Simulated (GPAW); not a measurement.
**Bands by layer and vacuum level of the (100) face of bcc Ba (6-atom slab)**

Wanted: the bands by layer, the work function or ionisation potential, and valence spectra of the (100) face of bcc Ba (6-atom slab). Spin–orbit coupling is left out of the bands unless a step names it.

Calculated with GPAW 26.7.0; DFT, PBEsol, PAW datasets of GPAW, plane waves, scalar-relativistic.

## 1. Set-up

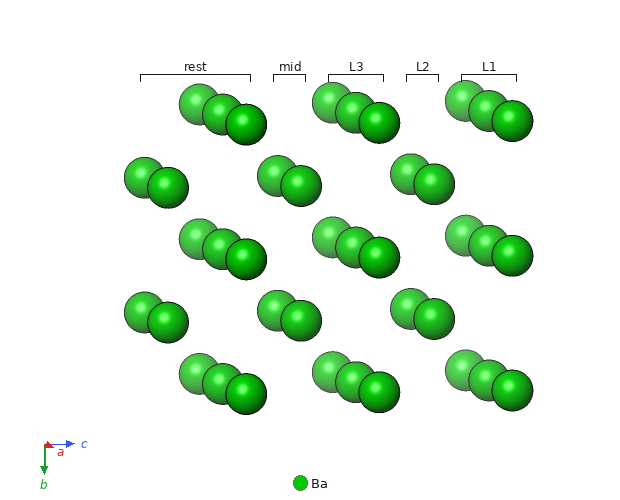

The starting structure, seen from the side, with the c axis across the page (barium green). 2×2×1 cells are drawn. Some periodic images of atoms are drawn too.

The cell holds 6 atoms: 6 Ba. Cell: a = 5.013 Å, b = 5.013 Å, c = 28.532 Å, α = 90.0°, β = 90.0°, γ = 90.0°. It derives from Ba. How the cell was made: stoichiometric; both faces alike. Regions: L1, 1 atom (1 Ba); L2, 1 atom (1 Ba); L3, 1 atom (1 Ba); mid, 1 atom (1 Ba); rest, 2 atoms (2 Ba). Vacuum lies along c.

As a file:

```
Ba
1.0
     5.01300    0.00000    0.00000
     0.00000    5.01300    0.00000
     0.00000    0.00000   28.53250
Ba
6
Direct
  0.00000 0.00000 0.71962
  0.50000 0.50000 0.63177
  0.00000 0.00000 0.54392
  0.50000 0.50000 0.45608
  0.00000 0.00000 0.36823
  0.50000 0.50000 0.28038
```

## 2. Relaxing the atoms

Levels and vacuum steps follow bond lengths, so the atoms are relaxed first. 2 atoms are held to stand for the bulk.

Input file run.py:

```python
import json
import numpy as np
from ase import Atoms
from ase.parallel import paropen
from gpaw import GPAW, PW, FermiDirac, Mixer, MixerDif, setup_paths
from ase.constraints import FixAtoms
from ase.optimize import BFGS

setup_paths.insert(0, '.')
atoms = Atoms(['Ba', 'Ba', 'Ba', 'Ba', 'Ba', 'Ba'],
              cell=[[5.013, 0.0, 0.0], [0.0, 5.013, 0.0], [0.0, 0.0, 28.5325]],
              scaled_positions=[[1.0, 1.0, 0.719618], [0.5, 0.5, 0.631771], [1.0, 1.0, 0.543924], [0.5, 0.5, 0.456076], [1.0, 1.0, 0.368229], [0.5, 0.5, 0.280382]],
              pbc=(True, True, True))
params = dict(mode=PW(420),
              xc='PBEsol',
              kpts={'size': (6, 6, 1), 'gamma': True},
              occupations=FermiDirac(0.05),
              nbands=-8,
              maxiter=200,
              txt='gs.txt',
              mixer=Mixer(0.05, 8, 80))
atoms.set_constraint(FixAtoms([2, 3]))
atoms.calc = calc = GPAW(**params)
opt = BFGS(atoms, trajectory='relax.traj', logfile='relax.log')
done = opt.run(fmax=0.03, steps=45)
atoms.get_potential_energy()
ef = calc.get_fermi_level()
nk, ns = len(calc.get_ibz_k_points()), calc.get_number_of_spins()
out = dict(free=atoms.get_potential_energy(force_consistent=True), ef=ef, nel=calc.get_number_of_electrons(), cell=atoms.cell[:], frac=atoms.get_scaled_positions(wrap=False),
           eig=[[calc.get_eigenvalues(k, s) for k in range(nk)] for s in range(ns)], forces=atoms.get_forces(apply_constraint=False), done=bool(done))
out['v'] = calc.get_electrostatic_potential().mean(axis=(0, 1))
with paropen('out.json', 'w') as f:
    json.dump(out, f, default=lambda a: a.tolist())
```

The run is started by

```
gpaw-setup -f PBEsol Ba > setup.log
OMP_NUM_THREADS=1 mpirun -n 4 gpaw python run.py > run.log
```

Numbers of over 12 decimals in the logs are rounded to 6 here.

The log of the run:

```text
__  _  _
 | _ |_)|_||  |
 |__||  | ||/\| - 26.7.0

units:  Angstrom and eV
cores:  4
OpenMP: True

Versions:

Paths:

Git-hashes:

OMP_NUM_THREADS: 1

Environment variables:
  GPAW_CPUPY:          False
  GPAW_DEBUG:          False
  GPAW_MPI_BACKEND:    cgpaw
  GPAW_MPI_OPTIONS:    None
  GPAW_NO_C_EXTENSION: False
  GPAW_NO_GPU_MPI:     False
  GPAW_TRACE:          False
  GPAW_USE_GPUS:       False

Input parameters:
  mode=PW(ecut=420.0),
  kpts=MonkhorstPack(size=(6, 6, 1), gamma=True),
  maxiter=200,
  mixer=Pulay(name='pulay', nmaxold=8, beta=0.05, weight=80, sigma=0.015, g_ss=None),
  nbands=-8,
  occupations=Occupations(name='fermi-dirac', width=0.05, fixmagmom=False),
  xc=XC(name='PBEsol')

Diagonalizing LCAO Hamiltonian
Converting LCAO to pw mode
    .-----------.
   /|           |
  / |           |
 *  |           |
 |  |           |
 |  |           |
 |  |           |
 |  |           |
 |  |           |
 |  |           |
 |  |           |
 |  |           |
 |  |           |
 Ba |           |
 |  |    Ba     |
 |  |           |
 |  |           |
 |  |           |
 |  |           |
 Ba |           |
 |  |           |
 |  |    Ba     |
 |  |           |
 |  |           |
[...]
Ba |           |
[...]
|  |    Ba     |
[...]
|  .-----------.
 | /           /
 |/           /
 *-----------*

Atoms  # Å, Bohr magnetons
|   | symbol |        x |        y |         z |    initial magnetic moments |
|---|--------|----------|----------|-----------|-----------------------------|
| 0 |     Ba | 5.013000 | 5.013000 | 20.532501 | ( 0.0000,  0.0000,  0.0000) |
| 1 |     Ba | 2.506500 | 2.506500 | 18.026006 | ( 0.0000,  0.0000,  0.0000) |
| 2 |     Ba | 5.013000 | 5.013000 | 15.519512 | ( 0.0000,  0.0000,  0.0000) |
| 3 |     Ba | 2.506500 | 2.506500 | 13.012988 | ( 0.0000,  0.0000,  0.0000) |
| 4 |     Ba | 5.013000 | 5.013000 | 10.506494 | ( 0.0000,  0.0000,  0.0000) |
| 5 |     Ba | 2.506500 | 2.506500 |  7.999999 | ( 0.0000,  0.0000,  0.0000) |

Unit cell  # Å
| periodic |        x |        y |         z |   lengths |    angles |
|----------|----------|----------|-----------|-----------|-----------|
|      yes | 5.013000 | 0.000000 |  0.000000 |  5.013000 | 90.000000 |
|      yes | 0.000000 | 5.013000 |  0.000000 |  5.013000 | 90.000000 |
|      yes | 0.000000 | 0.000000 | 28.532500 | 28.532500 | 90.000000 |

Number of symmetries: 8
Symmetry operations  # r_c * U_cc + t_c -> r_c
|   | kind |            matrix            |
|---|------|------------------------------|
| 0 |  E   |  1, 0, 0,  0, 1, 0,  0, 0, 1 |
| 1 |  σ   |  1, 0, 0,  0,-1, 0,  0, 0, 1 |
| 2 |  σ   |  0, 1, 0,  1, 0, 0,  0, 0, 1 |
| 3 |  C4  |  0, 1, 0, -1, 0, 0,  0, 0, 1 |
| 4 |  C4  |  0,-1, 0,  1, 0, 0,  0, 0, 1 |
| 5 |  σ   |  0,-1, 0, -1, 0, 0,  0, 0, 1 |
| 6 |  σ   | -1, 0, 0,  0, 1, 0,  0, 0, 1 |
| 7 |  C2  | -1, 0, 0,  0,-1, 0,  0, 0, 1 |

BZ-sampling:
  Number of BZ points: 36
  Number of IBZ points: 10

  Monkhorst-Pack size: [6, 6, 1]
  Monkhorst-Pack shift: [0.083333, 0.083333, 0.0]

K-points  # in reciprocal-cell coordinates
|   |                                coordinates |     weight |
|---|--------------------------------------------|------------|
| 0 | (  0.00000000,   0.00000000,   0.00000000) | 0.02777778 |
| 1 | (  0.16666667,   0.00000000,   0.00000000) | 0.11111111 |
| 2 | (  0.16666667,   0.16666667,   0.00000000) | 0.11111111 |
| 3 | (  0.33333333,   0.00000000,   0.00000000) | 0.11111111 |
| 4 | (  0.33333333,   0.16666667,   0.00000000) | 0.22222222 |
| 5 | (  0.33333333,   0.33333333,   0.00000000) | 0.11111111 |
| 6 | (  0.50000000,   0.00000000,   0.00000000) | 0.05555556 |
| 7 | (  0.50000000,   0.16666667,   0.00000000) | 0.11111111 |
| 8 | (  0.50000000,   0.33333333,   0.00000000) | 0.11111111 |
| 9 | (  0.50000000,   0.50000000,   0.00000000) | 0.02777778 |

Plane wave coefficients: 14059
Cutoff: 420.0 eV

Spin-components: 1 (collinear spins)
Bands:           38
Projectors:      36
Spin-degeneracy: 2
Datatype:        complex128

  Storage: CPU
  Wave functions: 85_478_720 bytes (21_369_680 per core)
  Projectors: 47_238_240 bytes (11_809_560 per core)

Parallelization:
  kpt:    2
  domain: 2
  band:   1

Density:
  Valence electrons: 60.0
  Components: 1
  Grid points: [ 24  24 135]
  Charge: 0.0  # |e|

Potential:
  Grid points: [ 24  24 135]

species:
  Ba:
    name:    Barium
    Z:       56.0
    valence: 10
    core:    46
    charge:  0.0  # [|e|]
    compensation charges:
      type: gauss
      rc: 0.37  # [Å]
      lmax: 2
    cutoffs:
      filter: 2.06  # [Å]
      core: 2.33  # [Å]
    projectors
    | kind |    occ | energy [eV] | rcut [Å] |
    |------|--------|-------------|----------|
    |   5s |  2.000 |     -33.673 |    1.164 |
    |   6s |  2.000 |      -3.245 |    1.164 |
    |   5p |  6.000 |     -18.749 |    1.164 |
    |    p |        |       0.000 |    1.164 |
    |    d |        |       0.000 |    1.164 |
    |    d |        |      27.211 |    1.164 |

    Using partial waves for Ba as LCAO basis

Reference energy: -1327144.368162  # eV

eigensolver:
  PPCG
  Converge bands: occupied
  niter=2

density mixing:
  Pulay-Mixer
  Linear mixing parameters: 0.05
  Old densities: 8
  Fourier metric: weight=80, sigma=0.015

occupation numbers:
  Fermi-Dirac:
    width: 0.0500  # eV

poisson solver:
  ecut: 3360.0  # eV

xc functional:
  name: PBEsol with 2 nearest neighbor stencil

Initialization done in: 2.325 s

convergence criteria:
- Maximum [total energy] change in last 3 cyles: 0.0005 eV / valence electron
- Maximum integral of absolute [dens]ity change: 0.0001 electrons / valence electron
- Maximum integral of absolute [eigenst]ate change: 4e-08 eV^2 / valence electron
maximum number of iterations: 200

SCF iterations
|iter     |     time |      energy | eigst |  dens |
|---------|----------|-------------|-------|-------|
|iter:   1|       0s |  -10.066294 | +0.37 |       |
|iter:   2|       2s |  -11.777286 | -0.89 | -1.20 |
|iter:   3|       4s |  -11.836319 | -1.49 | -1.23 |
|iter:   4|       6s |  -11.799064 | -1.92 | -1.31 |
|iter:   5|       7s |  -11.643330 | -2.33 | -1.35 |
|iter:   6|       9s |  -11.497969 | -2.25 | -1.45 |
|iter:   7|      11s |  -11.701699 | -1.98 | -1.57 |
|iter:   8|      12s |  -11.568703 | -2.83 | -1.36 |
|iter:   9|      14s |  -11.403575 | -2.33 | -1.47 |
|iter:  10|      16s |  -11.417830 | -3.11 | -1.84 |
|iter:  11|      18s |  -11.395410c| -3.66 | -1.88 |
|iter:  12|      19s |  -11.389548c| -3.13 | -1.95 |
[...]
Coulomb:          13.468239
  Zero:             -0.459426
  External:          0.000000
  Xc:              -21.783970
  Entropy:          -0.064384
  Spinorbit:         0.000000
  ----------------------------
  Free energy:     -11.459592
  Extrapolated:    -11.427400

dipole moment: (-91.074867, -91.074867, 0.001282)  # |e|*Ang

Fermi level: 1.546
Eigenvalues  # (at kpt = [0.000, 0.000, 0.000])
| band index |      eig [eV] | occ [0-2] |
|------------|---------------|-----------|
[...]
|        ... |               |           |
[...]
No gap
No difference between direct/indirect transitions

Forces  # eV/Ang
|       x |       y |        z |
|---------|---------|----------|
[...]
Force computation time: 0.252  # s
    .-----------.
   /|           |
  / |           |
 *  |           |
[...]
Ba |           |
[...]
|  |    Ba     |
[...]
Ba |           |
[...]
|  |    Ba     |
[...]
Ba |           |
 |  |    Ba     |
[...]
|  .-----------.
 | /           /
 |/           /
 *-----------*

Atoms  # Å, Bohr magnetons
|   | symbol |        x |        y |         z |    initial magnetic moments |
|---|--------|----------|----------|-----------|-----------------------------|
[...]
| 4 |     Ba | 5.013000 | 5.013000 | 10.696469 | ( 0.0000,  0.0000,  0.0000) |
| 5 |     Ba | 2.506500 | 2.506500 |  8.255158 | ( 0.0000,  0.0000,  0.0000) |

Unit cell  # Å
| periodic |        x |        y |         z |   lengths |    angles |
|----------|----------|----------|-----------|-----------|-----------|
|      yes | 5.013000 | 0.000000 |  0.000000 |  5.013000 | 90.000000 |
|      yes | 0.000000 | 5.013000 |  0.000000 |  5.013000 | 90.000000 |
|      yes | 0.000000 | 0.000000 | 28.532500 | 28.532500 | 90.000000 |

Initialization done in: 0.420 s

convergence criteria:
- Maximum [total energy] change in last 3 cyles: 0.0005 eV / valence electron
- Maximum integral of absolute [dens]ity change: 0.0001 electrons / valence electron
- Maximum integral of absolute [eigenst]ate change: 4e-08 eV^2 / valence electron
maximum number of iterations: 200

SCF iterations
|iter     |     time |      energy | eigst |  dens |
|---------|----------|-------------|-------|-------|
|iter:   1|     182s |  -11.508222 | -2.34 |       |
|iter:   2|     183s |  -11.440115 | -2.97 | -1.80 |
|iter:   3|     185s |  -11.436646 | -4.16 | -2.20 |
[...]
|iter:   9|     196s |  -11.430712c| -5.89 | -3.22 |
|iter:  10|     197s |  -11.430736c| -6.60 | -3.60 |
|iter:  11|     199s |  -11.430739c| -6.79 | -3.73 |
|iter:  12|     201s |  -11.430740c| -7.79c| -4.09c|

Converged in 12 steps
SCF loop duration: 20.737 s (1.728 s/step)
Energy contributions relative to reference atoms: (reference = -1327144.368162)

Energy contributions:
  Kinetic:          -2.146976
  Coulomb:          13.213469
  Zero:             -0.459198
  External:          0.000000
  Xc:              -22.006046
  Entropy:          -0.063977
  Spinorbit:         0.000000
  ----------------------------
  Free energy:     -11.462729
  Extrapolated:    -11.430740

dipole moment: (-91.074963, -91.074963, 0.002925)  # |e|*Ang

Fermi level: 1.540
Eigenvalues  # (at kpt = [0.000, 0.000, 0.000])
| band index |      eig [eV] | occ [0-2] |
|------------|---------------|-----------|
[...]
|        ... |               |           |
[...]
No gap
No difference between direct/indirect transitions

Forces  # eV/Ang
|       x |       y |        z |
|---------|---------|----------|
[...]
| 0.00000 | 0.00000 |  0.04128 |  # Ba   4
| 0.00000 | 0.00000 | -0.01692 |  # Ba   5

Force computation time: 0.259  # s
    .-----------.
   /|           |
  / |           |
 *  |           |
[...]
Ba |           |
[...]
|  |    Ba     |
[...]
Ba |           |
[...]
|  |    Ba     |
[...]
Ba |           |
 |  |    Ba     |
 |  |           |
 |  |           |
 |  |           |
 |  |           |
 |  |           |
 |  |           |
 |  |           |
 |  |           |
 |  .-----------.
 | /           /
 |/           /
 *-----------*

Atoms  # Å, Bohr magnetons
|   | symbol |        x |        y |         z |    initial magnetic moments |
|---|--------|----------|----------|-----------|-----------------------------|
| 0 |     Ba | 5.013000 | 5.013000 | 20.271995 | ( 0.0000,  0.0000,  0.0000) |
| 1 |     Ba | 2.506500 | 2.506500 | 17.801832 | ( 0.0000,  0.0000,  0.0000) |
| 2 |     Ba | 5.013000 | 5.013000 | 15.519512 | ( 0.0000,  0.0000,  0.0000) |
| 3 |     Ba | 2.506500 | 2.506500 | 13.012988 | ( 0.0000,  0.0000,  0.0000) |
| 4 |     Ba | 5.013000 | 5.013000 | 10.725603 | ( 0.0000,  0.0000,  0.0000) |
| 5 |     Ba | 2.506500 | 2.506500 |  8.273388 | ( 0.0000,  0.0000,  0.0000) |

Unit cell  # Å
| periodic |        x |        y |         z |   lengths |    angles |
|----------|----------|----------|-----------|-----------|-----------|
|      yes | 5.013000 | 0.000000 |  0.000000 |  5.013000 | 90.000000 |
|      yes | 0.000000 | 5.013000 |  0.000000 |  5.013000 | 90.000000 |
|      yes | 0.000000 | 0.000000 | 28.532500 | 28.532500 | 90.000000 |

Initialization done in: 0.432 s

convergence criteria:
- Maximum [total energy] change in last 3 cyles: 0.0005 eV / valence electron
- Maximum integral of absolute [dens]ity change: 0.0001 electrons / valence electron
- Maximum integral of absolute [eigenst]ate change: 4e-08 eV^2 / valence electron
maximum number of iterations: 200

SCF iterations
|iter     |     time |      energy | eigst |  dens |
|---------|----------|-------------|-------|-------|
|iter:   1|     203s |  -11.463740 | -2.79 |       |
|iter:   2|     205s |  -11.433121 | -3.25 | -1.96 |
|iter:   3|     206s |  -11.432584 | -4.57 | -2.61 |
|iter:   4|     208s |  -11.432340c| -5.32 | -2.80 |
|iter:   5|     210s |  -11.431886c| -5.26 | -2.90 |
|iter:   6|     212s |  -11.431859c| -5.72 | -3.22 |
|iter:   7|     213s |  -11.431803c| -5.97 | -3.27 |
|iter:   8|     215s |  -11.431806c| -6.73 | -3.59 |
|iter:   9|     217s |  -11.431805c| -7.66c| -3.73 |
|iter:  10|     218s |  -11.431809c| -7.45c| -3.78 |
|iter:  11|     219s |  -11.431808c| -7.75c| -4.26c|

Converged in 11 steps
SCF loop duration: 17.732 s (1.612 s/step)
Energy contributions relative to reference atoms: (reference = -1327144.368162)

Energy contributions:
  Kinetic:          -1.979644
  Coulomb:          13.129309
  Zero:             -0.458965
  External:          0.000000
  Xc:              -22.090391
  Entropy:          -0.064236
  Spinorbit:         0.000000
  ----------------------------
  Free energy:     -11.463926
  Extrapolated:    -11.431808

dipole moment: (-91.075066, -91.075066, 0.003188)  # |e|*Ang

Fermi level: 1.539
Eigenvalues  # (at kpt = [0.000, 0.000, 0.000])
| band index |      eig [eV] | occ [0-2] |
|------------|---------------|-----------|
[...]
|        ... |               |           |
[...]
|         30 |         1.244 |     1.994 |
|         31 |         1.289 |     1.986 |
|         32 |         1.873 |     0.002 |
|         33 |         2.276 |     0.000 |
|         34 |         2.334 |     0.000 |
|         35 |         2.533 |     0.000 |
|         36 |         3.206 |     0.000 |
|         37 |         3.212 |     0.000 |

No gap
No difference between direct/indirect transitions

Forces  # eV/Ang
|        x |       y |        z |
|----------|---------|----------|
| -0.00000 | 0.00000 |  0.00183 |  # Ba   0
|  0.00000 | 0.00000 | -0.00252 |  # Ba   1
|  0.00000 | 0.00000 | -0.02241 |  # Ba   2
|  0.00000 | 0.00000 |  0.02081 |  # Ba   3
|  0.00000 | 0.00000 |  0.01758 |  # Ba   4
|  0.00000 | 0.00000 | -0.01558 |  # Ba   5

Force computation time: 0.245  # s
```

Run time: 3.7 min. Hardware: 4 MPI ranks of Intel Xeon Platinum 8488C (Sapphire Rapids), shared host; 15 min of CPU time.

The steps of the relaxation:

```
step  energy less that of the first step (eV)  largest force (eV/Å)
   1                                   0.0000                0.1264
   2                                  -0.0005                0.1281
   3                                  -0.0179                0.1145
   4                                  -0.0193                0.0993
   5                                  -0.0196                0.1065
   6                                  -0.0273                0.0556
   7                                  -0.0322                0.0465
   8                                  -0.0374                0.0553
   9                                  -0.0407                0.0413
  10                                  -0.0418                0.0176
```

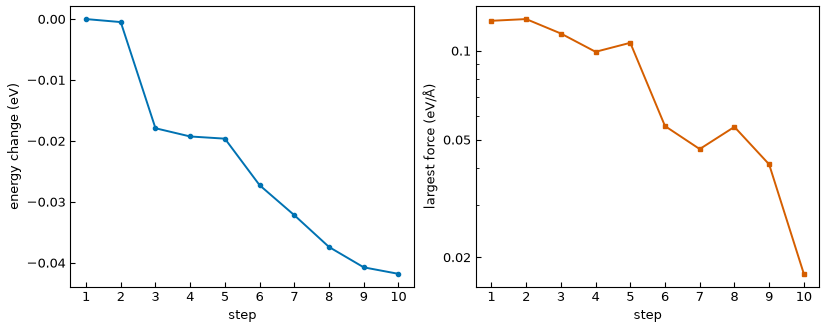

Energy and largest force along the relaxation.

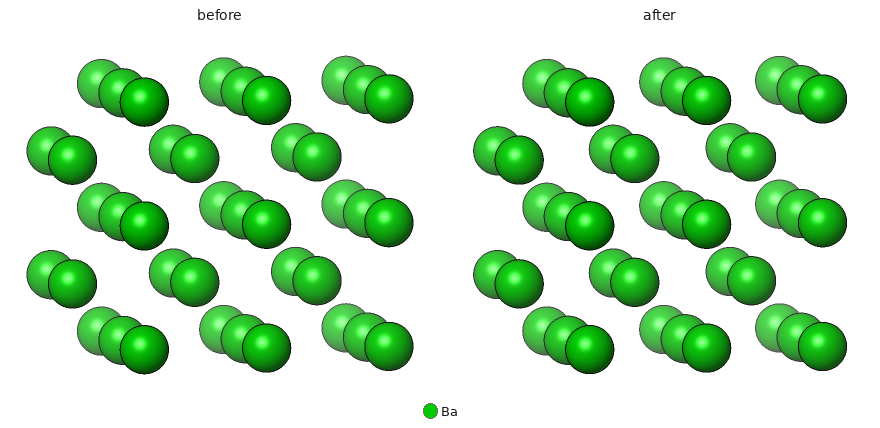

Before and after, at one scale.

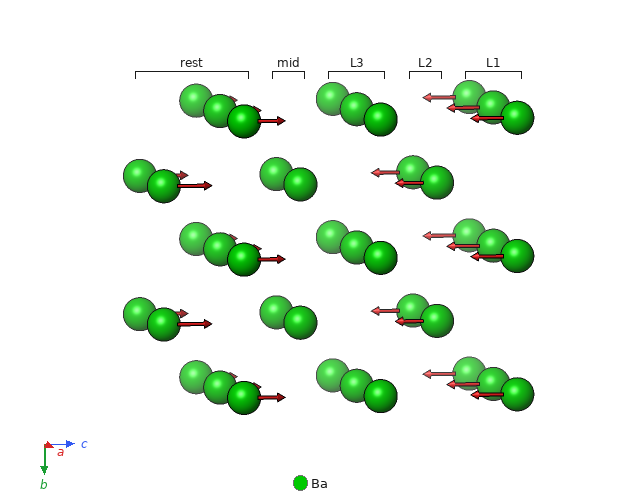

Displacements in the relaxation, exaggerated; the longest in the cell stands for 0.27 Å. 2×2×1 cells are drawn. Some periodic images of atoms are drawn too.

The atoms that moved most (Å):

| atom | dx | dy | dz | length |
| --- | --- | --- | --- | --- |
| Ba6 | 0.000 | 0.000 | 0.273 | 0.273 |
| Ba1 | 0.000 | 0.000 | -0.261 | 0.261 |
| Ba2 | 0.000 | 0.000 | -0.224 | 0.224 |
| Ba5 | 0.000 | 0.000 | 0.219 | 0.219 |

Final coordinates:

```xyz
6
Lattice="5.0130 0.0000 0.0000 0.0000 5.0130 0.0000 0.0000 0.0000 28.5325" Properties=species:S:1:pos:R:3
Ba    5.0130    5.0130   20.2720
Ba    2.5065    2.5065   17.8018
Ba    5.0130    5.0130   15.5195
Ba    2.5065    2.5065   13.0130
Ba    5.0130    5.0130   10.7256
Ba    2.5065    2.5065    8.2734
```

This step gave:

| Property | Result |
| --- | --- |
| free energy | -11.46 eV |
| Fermi energy | 1.539 eV |
| work function, upper face | 2.392 eV |
| work function, lower face | 2.392 eV |

The relaxation ends 7.0 meV an atom lower, with a reported largest force of 0.018 eV/Å.

[end of part 1 of 3]

[Logs are printed without paths, hosts, clocks, repeated set-up lines and the standing remarks that a program may print on its own settings, such as how far it seeks lower states.]

[Hosts, paths, dates, database ids (printed as entryN), source tags and the programs' standing remarks are cut or masked in the printed files.]

[Maps of the electrostatic potential energy from the unnamed code leave out the sawtooth potential of an applied field or a dipole correction, so their vacuum need not be flat; work functions include it.]
